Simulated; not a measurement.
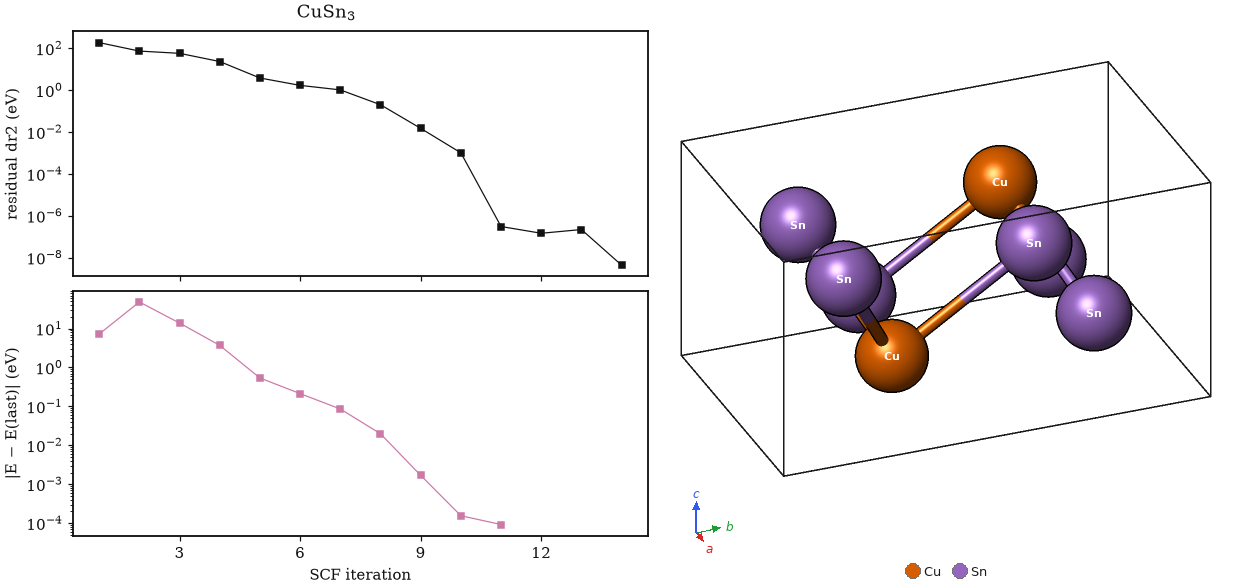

Beside the plot: the structure in its conventional cell.

The plot shows the SCF iterations of a calculation: density residual dr2, distance of the Harris–Foulkes energy from its last value. Energy differences below 3 × 10⁻⁶ eV aren't drawn.

CuSn3 (8 atoms in the cell), run with an electronic-structure code.

```
crystal:
  lattice:
    - [8.4963708002, -3.7e-09, 0.0]
    - [-4.2481853969, 7.3580729548, 0.0]
    - [0.0, 0.0, 3.320130557]
  atoms:
    - { symbol: Cu, position: [0.6666666667, 0.3333333333, 0.25] }
    - { symbol: Cu, position: [0.3333333333, 0.6666666667, 0.75] }
    - { symbol: Sn, position: [0.3693065744, 0.1846532872, 0.75] }
    - { symbol: Sn, position: [0.8153467128, 0.1846532872, 0.75] }
    - { symbol: Sn, position: [0.8153467128, 0.6306934256, 0.75] }
    - { symbol: Sn, position: [0.6306934256, 0.8153467128, 0.25] }
    - { symbol: Sn, position: [0.1846532872, 0.8153467128, 0.25] }
    - { symbol: Sn, position: [0.1846532872, 0.3693065744, 0.25] }
basis:
  ecutwfc: 420
kpoints:
  mp_grid: { grid: [6, 6, 8] }
hamiltonian:
  xc: pbe
  hubbard: { sites: [{ species: Cu, l: d, u_eff: -5.0 }] }
scf:
  occupations: { method: gaussian, width: 0.1 }
  max_iter: 100
output:
  forces: true
  eigenvalues: true
  stress: true
```

Run as:
```bash
dft run input.yaml --threads 1 --pin off --max-ram 2560MiB --backend cpu --events-out ev --progress --plain --runs-dir out
```

Question: Was self-consistency reached?

Answer: Converged, in 14 iterations. The residual falls almost steadily, with no more than small rises or pauses.

Question: Is anything amiss with this input?

Answer: The input holds a fault (an enormous or negative U). The SCF closed all the same, which doesn't make the results meaningful for the real system.
